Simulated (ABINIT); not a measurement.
Two runs on BeTe (F-43m).

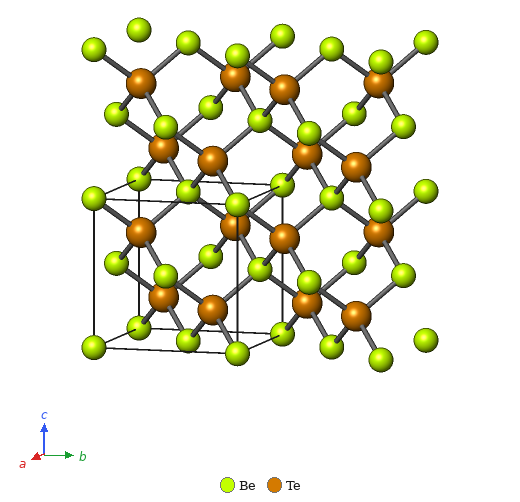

The structure (beryllium green, tellurium orange). Bonds to atoms that aren't drawn are left out. 1×2×2 conventional cells are drawn. Some periodic images of atoms are drawn too.

```xyz
2
Lattice="0.0000 2.8315 2.8315 2.8315 0.0000 2.8315 2.8315 2.8315 0.0000" Properties=species:S:1:pos:R:3 pbc="T T T"
Be    0.0000    0.0000    0.0000
Te    4.2472    4.2472    4.2472
```

The cell and positions are those that the Materials Project relaxed with its own functionals (PBE, PBE+U or r2SCAN), kept fixed. Spin-orbit coupling is left out unless a run names it.

The first (ABINIT, G0W0 on PBE, norm-conserving files, 6×6×6 mesh, 145 bands, screening to 190.5 eV, Godby-Needs plasmon pole) moved the gap on the mesh from 2.03 eV to 3.41 eV.

Question: What gap does the second give (ABINIT, G0W0 on PBE, norm-conserving files, 6×6×6 mesh, 145 bands, screening to 190.5 eV, Hybertsen-Louie plasmon pole)?

3.46 eV, that is +0.05 eV from the first. These two treatments agree here; that need not hold for other pole counts or grids.

In the G0W0 run levels were corrected at 2 k points alone, so a gap called «on the mesh» is the least over those, and an edge elsewhere would be missed.

The norm-conserving file of at least one element keeps a d shell over frozen s and p shells of the same row. Exchange with those shells is missing from the self-energy, an error of 0.3 to 0.9 eV in cases checked, whose sign depends on which edge lies on those atoms.

Measured cost of this study's runs, whether or not they are used above (ABINIT, PBE, BeTe, 2 atoms, k-mesh 6×6×6, cutoff 38 Ha), all on 8 MPI ranks of Arm Neoverse V1, shared host:

| run | bands | screening cutoff | frequencies | runs | wall time |
| --- | --- | --- | --- | --- | --- |
| states at fixed density | 153 | – | – | 1 | 70 s |
| screening | 145 | 7 Ha | plasmon pole | 1 | 2.5 min |
| G0W0 self-energy | 145 | 7 Ha | plasmon pole | 2 | 19 s each |

Each time is that of one step. Some steps read the files of earlier runs, which need not all be listed here.

[Paths, hosts, dates, memory and timing lines, banners, echoed tables and standing remarks are left out of the program output.]

[Logs are printed without paths, hosts, clocks, repeated set-up lines and the standing remarks that a program may print on its own settings, such as how far it seeks lower states.]

[Runs of the session that timed out or met a known fault of the program may be left out.]

[Hosts, paths, dates, database ids (printed as entryN), source tags and the programs' standing remarks are cut or masked in the printed files.]

[G0W0 gaps are taken among the corrected bands and points alone; a level outside them can change the order at an edge.]

[Where the unnamed code stands beside ABINIT at settings called matched, ABINIT's density can come from a denser mesh and the files from another edition; pairs whose starting gaps differed by over 0.03 eV were left out, so agreement reads better than it is.]
